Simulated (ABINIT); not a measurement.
**Run report: Ir2P, phonon calculation (part 1 of 2)**

Ir2P (3 atoms in the cell), computed with Kohn-Sham DFT of a periodic cell, LDA, PseudoDojo NC SR LDA v0.4.1 standard, no spin polarisation (ABINIT 10.8.3).

The structure derives from an entry of the Crystallography Open Database.

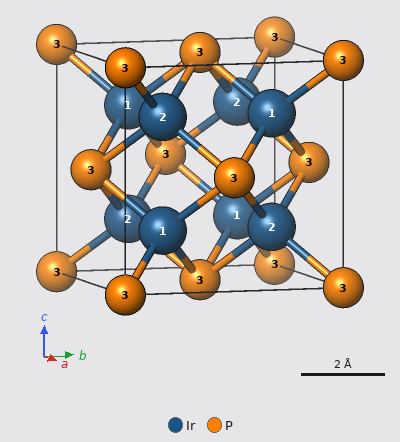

Figure 1. The structure (ball-and-stick view of the cell 4 times as large as that of the calculation, set on its symmetry axes, seen slightly off an axis; atoms are numbered from 1 in the order of the input). An atom can appear more than once, as a periodic image. Near neighbours in the periodic cell (some may lie outside the picture): Ir has 4 P at 2.40 Å; P has 8 Ir at 2.40 Å.

**Results in brief**

- outcome: converged
- space group (tolerance 0.01 Å): Fm-3m (225)
- electrons treated: 39
- free energy: −6447.0482 eV
- Fermi energy: 14.709 eV
- pressure: −7.17 GPa
- largest force (length of the vector): under 0.001 eV/Å
- hardware: 1 thread of Arm Neoverse V1, 112 GiB of memory available, shared host
- wall time: 4.9 min
- peak memory: 0.24 GiB

Points of doubt noted for this run: cutoff too low for stress; k mesh coarse for metal response. Spin–orbit coupling is left out, which matters for Ir. The k-point mesh is coarse for a cell of this size, so the results may not be converged.

**Input**
```
ndtset 2

pp_dirpath "./"
pseudos "Ir.upf, P.upf"

acell 3.9138360339 3.9138360339 3.9138360339 Angstrom
rprim
     0.0000000000     0.7071067812     0.7071067812
     0.7071067812     0.0000000000     0.7071067812
     0.7071067812     0.7071067812     0.0000000000
ntypat 2
znucl 77 15
natom 3
typat 1 1 2
xred
            3/4            3/4            3/4
            1/4            1/4            1/4
            0.0            0.0            0.0

ecut 707.496042 eV

ngkpt 4 4 4
nshiftk 4
shiftk
     0.5000000000     0.5000000000     0.5000000000
     0.5000000000     0.0000000000     0.0000000000
     0.0000000000     0.5000000000     0.0000000000
     0.0000000000     0.0000000000     0.5000000000

ixc 7

nband 28
occopt 3
tsmear 0.00183747

nstep 80

prteig 0
prtebands 0
prtwf 0
prtden 0
prtpot 0

kptopt1 1
tolvrs1 1.0e-15
prtwf1 1
tolwfr1 1.0e-14
nbdbuf1 4
nline1 6

rfphon2 1
rfatpol2 1 3
rfdir2 1 1 1
getwfk2 1
kptopt2 2
nqpt2 1
qpt2 0.0 0.0 0.0
tolvrs2 1.0e-9
```

**File mrgddb.in**
```
merged_DDB
PIr2
2
runo_DS1_DDB
runo_DS2_DDB
```

**File anaddb.abi**
```
ddb_filepath "merged_DDB"
output_file "anaddb.abo"
outdata_prefix "ana"
asr 1
chneut 0
dipdip 0
dieflag 0
enunit 0
eivec 1
nph1l 1
qph1l 0.0 0.0 0.0 1.0
```

Launched with:
```bash
abinit run.abi > log 2>&1
mrgddb < mrgddb.in > mrgddb.log 2>&1
anaddb anaddb.abi > anaddb.log 2>&1
```

**The program's output**
```
.Version 10.8.3 of ABINIT
 DATASET    1 : space group Fm -3 m (#225); Bravais cF (face-center cubic)
================================================================================
 Values of the parameters that define the memory need for DATASET  1.
     intxc =       0    ionmov =       0      iscf =       7    lmnmax =       8
     lnmax =       8     mgfft =      36  mpssoang =       4    mqgrid =    3001
     natom =       3  nloc_mem =       1    nspden =       1   nspinor =       1
    nsppol =       1      nsym =      48    n1xccc =    2501    ntypat =       2
    occopt =       3   xclevel =       1
       mpw =        1832          nfft =       46656          nkpt =          10
================================================================================
================================================================================

 DATASET    2 : space group Fm -3 m (#225); Bravais cF (face-center cubic)
================================================================================
 Values of the parameters that define the memory need for DATASET  2 (RF).
     intxc =       0      iscf =       7    lmnmax =       8     lnmax =       8
     mgfft =      36  mpssoang =       4    mqgrid =    3001     natom =       3
  nloc_mem =       1    nspden =       1   nspinor =       1    nsppol =       1
      nsym =      48    n1xccc =    2501    ntypat =       2    occopt =       3
   xclevel =       1
      nfft =       46656          nkpt =         128
================================================================================
================================================================================

--------------------------------------------------------------------------------
------------- Echo of variables that govern the present computation ------------
--------------------------------------------------------------------------------
 -outvars: echo values of preprocessed input variables --------
            acell      7.3960782058E+00  7.3960782058E+00  7.3960782058E+00 Bohr
              amu      1.92220000E+02  3.09737620E+01
             ecut      2.60000000E+01 Hartree
           getwfk1          0
           getwfk2          1
              ixc           7
           jdtset        1    2
                       outvar_i_n : Printing only first  50 k-points.
           kptopt1          1
           kptopt2          2
         kptrlatt        4   -4    4     -4    4    4     -4   -4    4
          kptrlen      4.18385364E+01
            natom           3
            nband1         28
            nband2         28
           nbdbuf1          4
           nbdbuf2          2
           ndtset           2
            ngfft          36      36      36
             nkpt1         10
             nkpt2        128
            nline1          6
            nline2          4
             nqpt1          0
             nqpt2          1
            nstep          80
             nsym          48
           ntypat           2
                       prtocc : prtvol=0, do not print more k-points.
           occopt           3
        optdriver1          0
        optdriver2          1
           prtden           0
        prtebands           0
           prteig           0
            prtwf1          1
            prtwf2          0
           rfphon1          0
           rfphon2          1
            rprim      0.0000000000E+00  7.0710678120E-01  7.0710678120E-01
                       7.0710678120E-01  0.0000000000E+00  7.0710678120E-01
                       7.0710678120E-01  7.0710678120E-01  0.0000000000E+00
           shiftk      5.00000000E-01  5.00000000E-01  5.00000000E-01
          spgroup         225
           tolvrs1     1.00000000E-15
           tolvrs2     1.00000000E-09
           tolwfr1     1.00000000E-14
           tolwfr2     0.00000000E+00
           tsmear      1.83747000E-03 Hartree
            typat      1  1  2
                       outvars : Printing only first  50 k-points.
           xangst      4.1512500001E+00  4.1512500001E+00  4.1512500001E+00
                       1.3837500000E+00  1.3837500000E+00  1.3837500000E+00
                       0.0000000000E+00  0.0000000000E+00  0.0000000000E+00
            xcart      7.8447255804E+00  7.8447255804E+00  7.8447255804E+00
                       2.6149085268E+00  2.6149085268E+00  2.6149085268E+00
                       0.0000000000E+00  0.0000000000E+00  0.0000000000E+00
             xred      7.5000000000E-01  7.5000000000E-01  7.5000000000E-01
                       2.5000000000E-01  2.5000000000E-01  2.5000000000E-01
                       0.0000000000E+00  0.0000000000E+00  0.0000000000E+00
            znucl       77.00000   15.00000

================================================================================

 chkinp: Checking input parameters for consistency, jdtset=   1.

 chkinp: Checking input parameters for consistency, jdtset=   2.

================================================================================
== DATASET  1 ==================================================================

--- !DatasetInfo
iteration_state: {dtset: 1, }
dimensions: {natom: 3, nkpt: 10, mband: 28, nsppol: 1, nspinor: 1, nspden: 1, mpw: 1832, }
cutoff_energies: {ecut:  26.0, pawecutdg:  -1.0, }
electrons: {nelect:   3.90000000E+01, charge:   0.00000000E+00, occopt:   3.00000000E+00, tsmear:   1.83747000E-03, }
meta: {optdriver: 0, ionmov: 0, optcell: 0, iscf: 7, paral_kgb: 0, }
...

 Exchange-correlation functional for the present dataset will be:
  LDA: Perdew-Wang 92 LSD fit to Ceperley-Alder data - ixc=7
  J.P.Perdew and Y.Wang, PRB 45, 13244 (1992)

 Real(R)+Recip(G) space primitive vectors, cartesian coordinates (Bohr,Bohr^-1):
 R(1)=  0.0000000  5.2298171  5.2298171  G(1)= -0.0956056  0.0956056  0.0956056
 R(2)=  5.2298171  0.0000000  5.2298171  G(2)=  0.0956056 -0.0956056  0.0956056
 R(3)=  5.2298171  5.2298171  0.0000000  G(3)=  0.0956056  0.0956056 -0.0956056
 Unit cell volume ucvol=  2.8608131E+02 bohr^3
 Angles (23,13,12)=  6.00000000E+01  6.00000000E+01  6.00000000E+01 degrees

 getcut: wavevector=  0.0000  0.0000  0.0000  ngfft=  36  36  36
         ecut(hartree)=     26.000   => boxcut(ratio)=   2.12055

--- Pseudopotential description ------------------------------------------------
- pspini: atom type   1  psp file is ./Ir.upf
  77.00000  17.00000  180309                  znucl, zion, pspdat
12 -1012 3 -1 1296                            pspcod,pspxc,lmax,lloc,mmax
     nproj     2     2     2     2

- pspini: atom type   2  psp file is ./P.upf
  15.00000   5.00000  180309                  znucl, zion, pspdat
12 -1012 2 -1 1298                            pspcod,pspxc,lmax,lloc,mmax
     nproj     2     2     2     0

   2.42411146E+03                                ecore*ucvol(ha*bohr**3)
--------------------------------------------------------------------------------

================================================================================

--- !BeginCycle
iteration_state: {dtset: 1, }
solver: {iscf: 7, nstep: 80, nline: 6, wfoptalg: 0, }
tolerances: {tolwfr: 1.00E-14, tolvrs: 1.00E-15, }
...

     iter   Etot(hartree)      deltaE(h)  residm     vres2
 ETOT  1  -236.83324826603    -2.368E+02 7.417E-02 6.138E+00
 ETOT  2  -236.92375569493    -9.051E-02 4.147E-06 2.955E+00
 ETOT  3  -236.92445013956    -6.944E-04 1.484E-05 7.538E-01
 ETOT  4  -236.92464382503    -1.937E-04 3.137E-06 2.552E-02
 ETOT  5  -236.92464957872    -5.754E-06 9.846E-08 2.654E-04
 ETOT  6  -236.92464962753    -4.881E-08 1.420E-09 5.356E-06
 ETOT  7  -236.92464962876    -1.224E-09 3.314E-11 8.339E-09
 ETOT  8  -236.92464962876    -3.979E-12 2.726E-14 1.260E-10
 ETOT  9  -236.92464962877    -3.439E-12 8.623E-15 1.114E-11
 ETOT 10  -236.92464962876     9.891E-12 9.362E-15 8.807E-13
 ETOT 11  -236.92464962875     3.695E-13 9.781E-15 3.480E-15
 ETOT 12  -236.92464962876    -8.043E-12 9.804E-15 4.947E-17

 At SCF step   12  max residual=  9.80E-15 < tolwfr=  1.00E-14 AND vres2   =  4.95E-17 < tolvrs=  1.00E-15 =>converged.

 Cartesian components of stress tensor (hartree/bohr^3)
  sigma(1 1)=  2.43743863E-04  sigma(3 2)=  0.00000000E+00
  sigma(2 2)=  2.43743863E-04  sigma(3 1)=  0.00000000E+00
  sigma(3 3)=  2.43743863E-04  sigma(2 1)=  0.00000000E+00

--- !ResultsGS
iteration_state: {dtset: 1, }
comment   : Summary of ground state results
lattice_vectors:
- [  0.0000000,   5.2298171,   5.2298171, ]
- [  5.2298171,   0.0000000,   5.2298171, ]
- [  5.2298171,   5.2298171,   0.0000000, ]
lattice_lengths: [   7.39608,    7.39608,    7.39608, ]
lattice_angles: [ 60.000,  60.000,  60.000, ] # degrees, (23, 13, 12)
lattice_volume:   2.8608131E+02
convergence: {deltae: -8.043E-12, res2:  4.947E-17, residm:  9.804E-15, diffor: null, }
etotal    :  -2.36924650E+02
entropy   :   0.00000000E+00
fermie    :   5.40546597E-01
cartesian_stress_tensor: # hartree/bohr^3
- [  2.43743863E-04,   0.00000000E+00,   0.00000000E+00, ]
- [  0.00000000E+00,   2.43743863E-04,   0.00000000E+00, ]
- [  0.00000000E+00,   0.00000000E+00,   2.43743863E-04, ]
pressure_GPa:  -7.1712E+00
xred      :
- [  7.5000E-01,   7.5000E-01,   7.5000E-01, Ir]
- [  2.5000E-01,   2.5000E-01,   2.5000E-01, Ir]
- [  0.0000E+00,   0.0000E+00,   0.0000E+00,  P]
cartesian_forces: # hartree/bohr
- [ -4.02237604E-31,  -1.34079201E-31,  -4.02237604E-31, ]
- [  1.20671281E-30,  -1.34079201E-31,   1.20671281E-30, ]
- [ -8.04475208E-31,   2.68158403E-31,  -8.04475208E-31, ]
force_length_stats: {min:   5.84437689E-31, max:   1.71180865E-30, mean:   1.15504057E-30, }
...

 Integrated electronic density in atomic spheres:
 ------------------------------------------------
 Atom  Sphere_radius  Integrated_density
    1        2.00000         13.45336855
    2        2.00000         13.45336855
    3        2.00000          2.89002072
================================================================================

 ----iterations are completed or convergence reached----

 Mean square residual over all n,k,spin=   40.547E-16; max=  98.041E-16
 reduced coordinates (array xred) for    3 atoms
       0.750000000000      0.750000000000      0.750000000000
       0.250000000000      0.250000000000      0.250000000000
       0.000000000000      0.000000000000      0.000000000000
 rms dE/dt=  8.1774E-30; max dE/dt=  0.0000E+00; dE/dt below (all hartree)
    1       0.000000000000     -0.000000000000      0.000000000000
    2      -0.000000000000     -0.000000000000     -0.000000000000
    3       0.000000000000      0.000000000000      0.000000000000
```
